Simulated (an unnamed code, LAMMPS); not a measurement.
**What do other settings change for glassy 44SiO2-56MgO (mol %) (83 atoms)?**

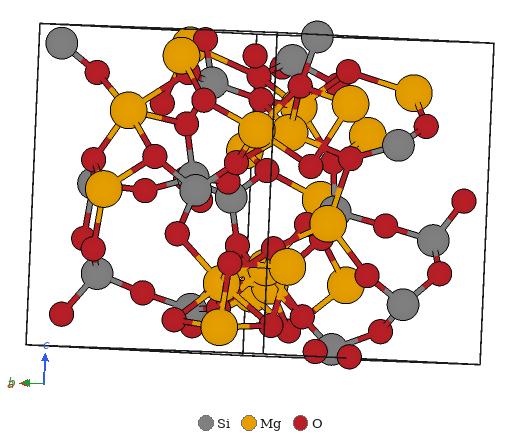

The cell (silicon grey, magnesium orange, oxygen red). Bonds to atoms that aren't drawn are left out. Some periodic images of atoms are drawn too.

Density of this cell: 2.76 g/cm³. The cell holds 83 atoms: 15 Si, 19 Mg and 49 O. Its edges and angles: a = 10.007 Å, b = 10.007 Å, c = 10.007 Å, α = 90.0°, β = 90.0°, γ = 90.0°. 83 atoms (15 Si, 19 Mg, 49 O) placed at random at 2.56 g/cm³, melted at 4000 K for 10 ps at fixed volume with the Morse and Coulomb pair potential with partial charges (Pedone, Malavasi, Menziani, Cormack and Segre, J. Phys. Chem. B 110, 11780 (2006)). Quenched from 4000 K to 300 K at 30 K/ps and fixed volume, held 10 ps at zero pressure.

Geometry: as built.

Reference run: Kohn-Sham DFT, PBE, PAW (set soft_2), plane waves (unnamed code), cutoff 420 eV, Γ point, fixed occupations.

```
r.m.s. force component                           : 1.457 eV/Å
pressure                                         : 5.684 GPa
gap (highest filled to lowest empty level) : 3.148 eV
SCF cycles                                       : 9
time                                             : 11 min on 4 threads of Arm Neoverse N1, shared host
```

**Question.** The same geometry is run again with each of these changes. How far do the results move, and how long does each run take?
- k-mesh 2×2×2
- functional r2SCAN (500 eV)
- cutoff 500 eV
- JTH PAW set (1380 eV)
- dispersion D3(BJ)+ATM
- cutoff 250 eV

Differences are against the plane-wave reference (Kohn-Sham DFT, PBE, PAW (set soft_2), plane waves), whose r.m.s. force component is 1.46 eV/Å. Energies are set beside the reference only for runs with its functional, potentials and electron count. The program adds a Pulay correction for the finite basis to its stress, so pressure follows the cutoff otherwise than in a code without one. Times are for 4 threads of Arm Neoverse N1, shared host. The reference's time includes Bader charges, ELF and grids, which some other runs skip.

```csv
run,"Δ force, r.m.s. (meV/Å)",share of r.m.s. force (%),Δ energy (meV/atom),Δ pressure (GPa),Δ gap (eV),cycles,time,host memory (GiB)
reference,-,-,-,-,-,9,11 min,1.3
k-mesh 2×2×2,5.54,0.38,-1.82,0.02,0.0011,9,6.7 min,6.2
functional r2SCAN (500 eV),133,9.11,-,-4.79,0.610,9,2.8 min,2.6
cutoff 500 eV,0.632,0.0434,-3.01,0.0127,9.0e-4,9,82 s,1.5
JTH PAW set (1380 eV),90.3,6.20,-,-0.965,-0.0074,12,4.6 min,7.2
dispersion D3(BJ)+ATM,5.04,0.346,-,-2.27,0,9,43 s,1.3
cutoff 250 eV,154,10.6,1119,1.44,-0.126,10,30 s,0.75
```

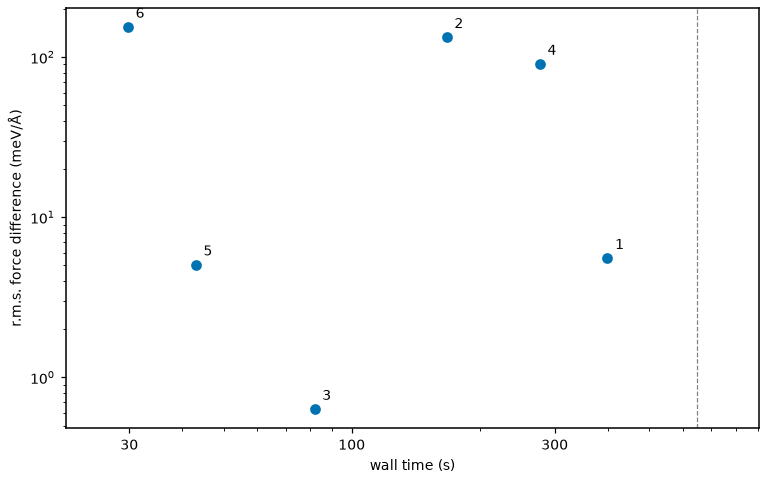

Force difference from the reference against wall time; the dashed line marks the reference's time. Points: 1 k-mesh 2×2×2; 2 functional r2SCAN (500 eV); 3 cutoff 500 eV; 4 JTH PAW set (1380 eV); 5 dispersion D3(BJ)+ATM; 6 cutoff 250 eV.

Among the changes of functional, dispersion, potentials or spin set against this reference, functional r2SCAN (500 eV) moves the forces most, by 133 meV/Å r.m.s. (9.1 %). Among numerical settings the force difference runs from 0.63 meV/Å (cutoff 500 eV) to 154 meV/Å (cutoff 250 eV). 

[Logs are printed without paths, hosts, clocks, repeated set-up lines and the standing remarks that a program may print on its own settings, such as how far it seeks lower states.]

[Hosts, paths, dates, database ids (printed as entryN), source tags and the programs' standing remarks are cut or masked in the printed files.]
